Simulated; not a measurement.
**Run report: C2H4F2O2, molecular dynamics (part 1 of 2)**

C2H4F2O2, computed with RKS PBE-d3bjatm/6-31G*.

The geometry comes from this level: PBE0-D4/def2-TZVP. Figures and captions count atoms from 1; the log counts them from 0 in places.

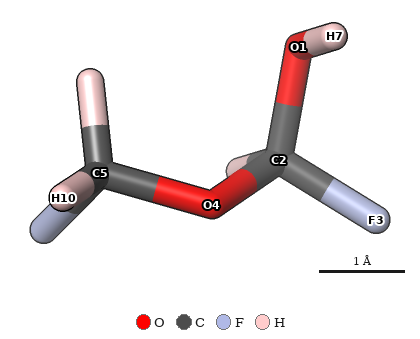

Figure 1. The structure as given in the input (stick view, seen at a tilt; atoms are numbered from 1 in the order of the input).

Input file
```yaml
crystal:
  periodic: [false, false, false]
  atoms:
    - {symbol: O, position_ang: [-0.154407, -1.676977, -0.323586]}
    - {symbol: C, position_ang: [-0.370069, -0.719346, 0.621856]}
    - {symbol: F, position_ang: [-0.170422, -1.218125, 1.865815]}
    - {symbol: O, position_ang: [0.529602, 0.342738, 0.530229]}
    - {symbol: C, position_ang: [0.323503, 1.176132, -0.548262]}
    - {symbol: F, position_ang: [-0.767218, 1.984416, -0.330174]}
    - {symbol: H, position_ang: [0.759849, -1.976886, -0.242567]}
    - {symbol: H, position_ang: [-1.407003, -0.387966, 0.530842]}
    - {symbol: H, position_ang: [0.132409, 0.615310, -1.468884]}
    - {symbol: H, position_ang: [1.206656, 1.809406, -0.632271]}
basis:
  gaussian: {orbitals: "6-31G*"}
hamiltonian: {xc: {name: PBE}, dispersion: d3bjatm}
md: {timestep: 1 fs, n_steps: 20, ensemble: nvt_langevin, temperature: 700, initial_velocities: maxwell_boltzmann, friction: 0.01, seed: 884}
```

Run as:
```bash
dft run in.yaml --threads 4 --pin off --events-out ev --progress --plain --max-ram 10444MiB
```

The program's output
```
Functional definition: PBE
  name "PBE"
  cite "Perdew, Burke & Ernzerhof, Phys. Rev. Lett. 77, 3865 (1996) doi:10.1103/PhysRevLett.77.3865"
  parent pbe
  parameter kappa = 0.804
  parameter beta = 0.06672455060314922
  exchange = pbe_x(kappa = kappa, mu = beta*pi^2/3)
  correlation = pbe_c(beta = beta)
1036 factors; their error is unknown
mean field evaluation 1: about -11648.8772 eV, gradient 5.7e1 eV
mean field evaluation 2: about -11641.2042 eV, gradient 8.8e1 eV
mean field evaluation 4: about -11654.2864 eV, gradient 3.3e0 eV
mean field evaluation 8: about -11654.2294 eV, gradient 2.5e-1 eV
mean field evaluation 16: about -11654.2295 eV, gradient 3.7e-5 eV
mean field -11654.22950544 eV, -428.2850348046 hartree, gradient 3.7e-5 eV, S^2 0.000000; 0 other end points of the search recorded, 0 dependent functions left out
the calculation of the forces begins
reference -11654.22952312 eV, -428.2850354541 hartree; 25, 25 occupied and 73, 73 virtual orbitals, 1036 factors
md step     0: t =     0.00 fs  T =   630.0 K  F+E_penalty+E_count = -11654.38280703 eV  E_kin = 0.814338 eV  (28 SCF iters)
these checks for a lower state are left out or cut short: starts, cluster_reference, orbital_swaps, neighbouring_geometries, increment
1036 factors; their error is unknown
mean field -11654.19619909 eV, -428.2838108188 hartree, gradient 2.2e-5 eV, S^2 0.000000; 0 other end points of the search recorded, 0 dependent functions left out
[... from here on the field's lines of each further geometry are left out, up to the last ...]
md step     1: t =     1.00 fs  T =   633.0 K  F+E_penalty+E_count = -11654.34931546 eV  E_kin = 0.818229 eV  (30 SCF iters, 3 dispersion substeps)
md step     2: t =     2.00 fs  T =   566.7 K  F+E_penalty+E_count = -11654.26647573 eV  E_kin = 0.732542 eV  (30 SCF iters, 3 dispersion substeps)
md step     3: t =     3.00 fs  T =   519.9 K  F+E_penalty+E_count = -11654.19371589 eV  E_kin = 0.672036 eV  (30 SCF iters, 3 dispersion substeps)
md step     4: t =     4.00 fs  T =   474.8 K  F+E_penalty+E_count = -11654.12830244 eV  E_kin = 0.613679 eV  (31 SCF iters, 3 dispersion substeps)
md step     5: t =     5.00 fs  T =   413.5 K  F+E_penalty+E_count = -11654.05858897 eV  E_kin = 0.534495 eV  (31 SCF iters, 3 dispersion substeps)
md step     6: t =     6.00 fs  T =   401.0 K  F+E_penalty+E_count = -11654.01167786 eV  E_kin = 0.518311 eV  (31 SCF iters, 3 dispersion substeps)
md step     7: t =     7.00 fs  T =   405.9 K  F+E_penalty+E_count = -11653.98632496 eV  E_kin = 0.524706 eV  (31 SCF iters, 3 dispersion substeps)
md step     8: t =     8.00 fs  T =   484.3 K  F+E_penalty+E_count = -11653.99014573 eV  E_kin = 0.625967 eV  (31 SCF iters, 3 dispersion substeps)
md step     9: t =     9.00 fs  T =   459.0 K  F+E_penalty+E_count = -11654.02537165 eV  E_kin = 0.593336 eV  (31 SCF iters, 3 dispersion substeps)
md step    10: t =    10.00 fs  T =   492.3 K  F+E_penalty+E_count = -11654.07527086 eV  E_kin = 0.636361 eV  (31 SCF iters, 3 dispersion substeps)
md step    11: t =    11.00 fs  T =   571.4 K  F+E_penalty+E_count = -11654.11601223 eV  E_kin = 0.738629 eV  (31 SCF iters, 3 dispersion substeps)
md step    12: t =    12.00 fs  T =   548.2 K  F+E_penalty+E_count = -11654.09894570 eV  E_kin = 0.708662 eV  (31 SCF iters, 3 dispersion substeps)
md step    13: t =    13.00 fs  T =   491.3 K  F+E_penalty+E_count = -11654.02950090 eV  E_kin = 0.635087 eV  (31 SCF iters, 3 dispersion substeps)
md step    14: t =    14.00 fs  T =   463.5 K  F+E_penalty+E_count = -11653.95303471 eV  E_kin = 0.599155 eV  (31 SCF iters, 3 dispersion substeps)
md step    15: t =    15.00 fs  T =   456.4 K  F+E_penalty+E_count = -11653.88762546 eV  E_kin = 0.589929 eV  (31 SCF iters, 3 dispersion substeps)
md step    16: t =    16.00 fs  T =   412.2 K  F+E_penalty+E_count = -11653.83350857 eV  E_kin = 0.532775 eV  (31 SCF iters, 3 dispersion substeps)
md step    17: t =    17.00 fs  T =   380.4 K  F+E_penalty+E_count = -11653.79217463 eV  E_kin = 0.491689 eV  (31 SCF iters, 3 dispersion substeps)
md step    18: t =    18.00 fs  T =   329.3 K  F+E_penalty+E_count = -11653.76860074 eV  E_kin = 0.425607 eV  (30 SCF iters, 3 dispersion substeps)
md step    19: t =    19.00 fs  T =   335.3 K  F+E_penalty+E_count = -11653.78559934 eV  E_kin = 0.433431 eV  (31 SCF iters, 3 dispersion substeps)
the calculation of the forces begins
reference -11653.71069865 eV, -428.2659690065 hartree; 25, 25 occupied and 73, 73 virtual orbitals, 1036 factors
1036 factors; their error is unknown
mean field evaluation 192: about -11653.7107 eV, gradient 1.7e-2 eV
mean field -11653.71068114 eV, -428.2659683631 hartree, gradient 2.6e-5 eV, S^2 0.000000; 1 other end points of the search recorded, 0 dependent functions left out
the calculation of the forces begins
reference -11653.71069865 eV, -428.2659690065 hartree; 25, 25 occupied and 73, 73 virtual orbitals, 1036 factors
md step    20: t =    20.00 fs  T =   405.6 K  F+E_penalty+E_count = -11653.86166642 eV  E_kin = 0.524282 eV  (29 SCF iters, 3 dispersion substeps)
```

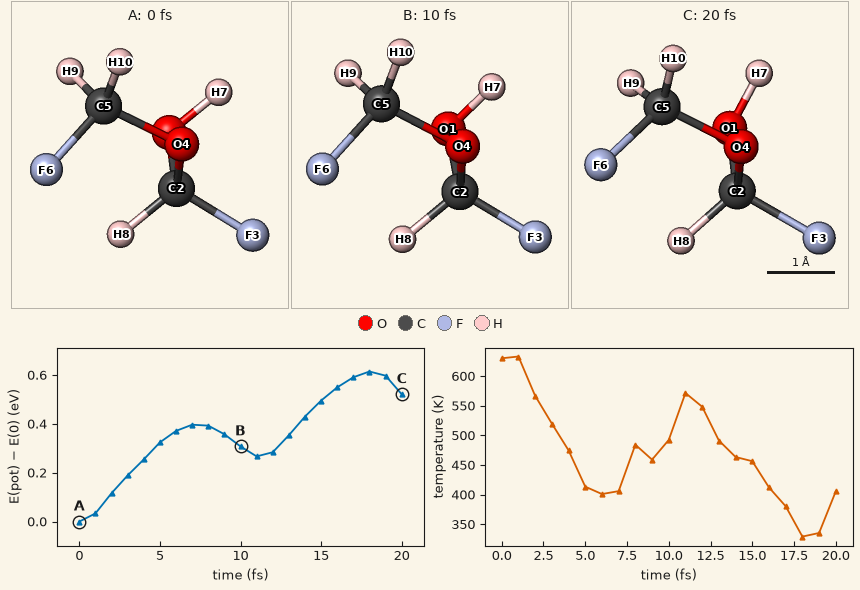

Figure 2. Frames of the molecular dynamics (ball-and-stick, seen at a tilt) above the curves, on which the letters mark them. The trajectory kept here has 21 frames over 20 fs. The temperature starts at 630 K, ranges from 329 to 633 K and averages 444 K over the second half. The potential energy ends 0.521 eV above its first value. After an unweighted best fit of the last frame on the first, the root-mean-square displacement is 0.17 Å, and H7 has moved furthest (0.32 Å).

```
Total energy: -11653.86168392 eV, -428.2715176131 hartree
Atom 0 at    -0.035546    -1.663861    -0.455674 Å, force    -3.025531    -0.096168     0.467764 eV/Å
Atom 1 at    -0.386040    -0.827782     0.568982 Å, force     1.772453     1.588872     1.508089 eV/Å
Atom 2 at    -0.109171    -1.328320     1.880992 Å, force    -0.433457     0.327223    -1.979883 eV/Å
Atom 3 at     0.500524     0.414106     0.560442 Å, force    -1.004979    -1.307987     0.182709 eV/Å
Atom 4 at     0.261574     1.204111    -0.544542 Å, force    -0.897946     0.863154    -0.077910 eV/Å
Atom 5 at    -0.786250     2.173617    -0.344781 Å, force     0.147339    -1.031574     0.020564 eV/Å
Atom 6 at     0.875678    -1.736407    -0.707537 Å, force     1.720684     0.362749     0.432100 eV/Å
Atom 7 at    -1.470057    -0.485232     0.536805 Å, force     1.032767    -0.775515    -0.246751 eV/Å
Atom 8 at    -0.036945     0.532135    -1.391373 Å, force     0.272165     0.751355    -0.037793 eV/Å
Atom 9 at     1.110519     1.890904    -0.693574 Å, force     0.416504    -0.682108    -0.268888 eV/Å
Dipole moment:     0.254775    -0.239747    -0.434839 e Å
```

Trajectory as extended XYZ (Å, eV, eV/Å), 21 frames, from step=0 to step=20
```
10
Properties=species:S:1:pos:R:3:forces:R:3 step=0 time_fs=0.0 energy=-11654.38281 temperature=630.0
O    -0.1544   -1.6770   -0.3236   -0.7947  -0.3210  -0.8175
C    -0.3701   -0.7193    0.6219   -0.2766  -0.0006   0.0569
F    -0.1704   -1.2181    1.8658    0.1270  -0.2626   0.8277
O     0.5296    0.3427    0.5302    0.7717   0.1583   0.4880
C     0.3235    1.1761   -0.5483   -0.0898   0.1498  -0.2301
F    -0.7672    1.9844   -0.3302   -0.5913   0.4356   0.0803
H     0.7598   -1.9769   -0.2426    0.7705  -0.1698   0.1387
H    -1.4070   -0.3880    0.5308   -0.3594   0.1184  -0.1434
H     0.1324    0.6153   -1.4689    0.0290  -0.2592  -0.3569
H     1.2067    1.8094   -0.6323    0.4137   0.1512  -0.0437
10
Properties=species:S:1:pos:R:3:forces:R:3 step=1 time_fs=1.0 energy=-11654.34931 temperature=633.0
O    -0.1529   -1.6817   -0.3345    0.0077  -0.2414  -0.3597
C    -0.3653   -0.7280    0.6275   -0.0536  -0.1103  -0.3188
F    -0.1690   -1.2225    1.8644    0.3173  -0.4488   1.0675
O     0.5274    0.3435    0.5369    0.6058   0.2296   0.1810
C     0.3200    1.1815   -0.5497    0.1263   0.5493   0.5059
F    -0.7721    1.9942   -0.3285   -0.3476   0.3600   0.0970
H     0.7810   -1.9347   -0.2171    0.4192  -0.2665  -0.1388
H    -1.3932   -0.4438    0.5391   -1.0976   0.5906  -0.1973
H     0.1292    0.6489   -1.4598   -0.1611  -0.7985  -0.9525
H     1.2206    1.7988   -0.6512    0.1835   0.1361   0.1157
10
Properties=species:S:1:pos:R:3:forces:R:3 step=2 time_fs=2.0 energy=-11654.26648 temperature=566.7
O    -0.1516   -1.6869   -0.3457    0.9616  -0.1360   0.1616
C    -0.3607   -0.7368    0.6336   -0.1324  -0.0913  -0.7407
F    -0.1676   -1.2264    1.8643    0.4914  -0.6106   1.2712
O     0.5252    0.3453    0.5434    0.4324   0.2373  -0.0683
C     0.3168    1.1873   -0.5493    0.3220   0.8050   0.8937
F    -0.7772    2.0040   -0.3263   -0.0986   0.2883   0.1165
H     0.8036   -1.8933   -0.1952   -0.0902  -0.3582  -0.4579
H    -1.3880   -0.4937    0.5422   -1.4965   0.9083  -0.1961
H     0.1241    0.6768   -1.4579   -0.2963  -1.1462  -1.2695
H     1.2364    1.7882   -0.6716   -0.0935   0.1035   0.2896
10
Properties=species:S:1:pos:R:3:forces:R:3 step=3 time_fs=3.0 energy=-11654.19372 temperature=519.9
O    -0.1495   -1.6926   -0.3570    1.8155   0.0573   0.7044
C    -0.3566   -0.7455    0.6396   -0.7236   0.0766  -1.1855
F    -0.1668   -1.2300    1.8655    0.6366  -0.7384   1.4157
O     0.5234    0.3476    0.5492    0.2614   0.1998  -0.2557
C     0.3141    1.1930   -0.5478    0.3759   0.7007   0.5933
F    -0.7822    2.0142   -0.3238    0.1700   0.1936   0.1223
H     0.8257   -1.8509   -0.1783   -0.5596  -0.4904  -0.7752
H    -1.3960   -0.5324    0.5425   -1.2918   1.0160  -0.1401
H     0.1156    0.6899   -1.4690   -0.2850  -1.0699  -0.9317
H     1.2535    1.7778   -0.6922   -0.3994   0.0547   0.4525
10
Properties=species:S:1:pos:R:3:forces:R:3 step=4 time_fs=4.0 energy=-11654.12830 temperature=474.8
O    -0.1468   -1.6986   -0.3685    2.4364   0.3132   1.2086
C    -0.3538   -0.7550    0.6456   -1.5817   0.3589  -1.6577
F    -0.1661   -1.2330    1.8668    0.7618  -0.8646   1.5551
O     0.5222    0.3503    0.5543    0.0814   0.1196  -0.4053
C     0.3123    1.1982   -0.5465    0.2319   0.2987  -0.1693
F    -0.7871    2.0250   -0.3218    0.4503   0.0599   0.1026
H     0.8449   -1.8127   -0.1706   -0.9201  -0.6290  -1.0324
H    -1.4141   -0.5591    0.5447   -0.6698   0.9753  -0.0730
H     0.1033    0.6871   -1.4920   -0.1320  -0.6481  -0.0831
H     1.2681    1.7687   -0.7075   -0.6581   0.0160   0.5546
10
Properties=species:S:1:pos:R:3:forces:R:3 step=5 time_fs=5.0 energy=-11654.05859 temperature=413.5
O    -0.1435   -1.7040   -0.3793    2.7178   0.5699   1.5780
C    -0.3534   -0.7644    0.6504   -2.3303   0.6622  -2.0422
F    -0.1643   -1.2361    1.8682    0.8240  -0.9546   1.6189
O     0.5209    0.3539    0.5592   -0.1100   0.0122  -0.5491
C     0.3114    1.2030   -0.5467   -0.0938  -0.1958  -0.8064
F    -0.7917    2.0366   -0.3203    0.7265  -0.1005   0.0476
H     0.8583   -1.7827   -0.1764   -1.0945  -0.7306  -1.1641
H    -1.4377   -0.5743    0.5458    0.0679   0.8488   0.0005
H     0.0904    0.6743   -1.5170    0.0414  -0.1738   0.7435
H     1.2762    1.7586   -0.7160   -0.7491   0.0621   0.5735
10
Properties=species:S:1:pos:R:3:forces:R:3 step=6 time_fs=6.0 energy=-11654.01168 temperature=401.0
O    -0.1386   -1.7078   -0.3893    2.4752   0.8023   1.7801
C    -0.3558   -0.7736    0.6530   -2.7641   0.9507  -2.2381
F    -0.1617   -1.2396    1.8705    0.8187  -0.9927   1.5477
O     0.5196    0.3576    0.5638   -0.2954  -0.0933  -0.6985
C     0.3118    1.2072   -0.5496   -0.5699  -0.6377  -0.9799
F    -0.7964    2.0486   -0.3190    1.0050  -0.2848  -0.0473
H     0.8603   -1.7586   -0.1929   -0.8652  -0.8101  -1.1552
H    -1.4608   -0.5796    0.5472    0.6820   0.6826   0.0532
H     0.0811    0.6580   -1.5322    0.1414   0.1686   1.2145
H     1.2768    1.7473   -0.7194   -0.6276   0.2145   0.5234
```

The run behind this (10 atoms in its input) took 19 s (wall time) on 4 threads of Arm Neoverse V2. The host was shared, so the time is rough. The program was a development build.
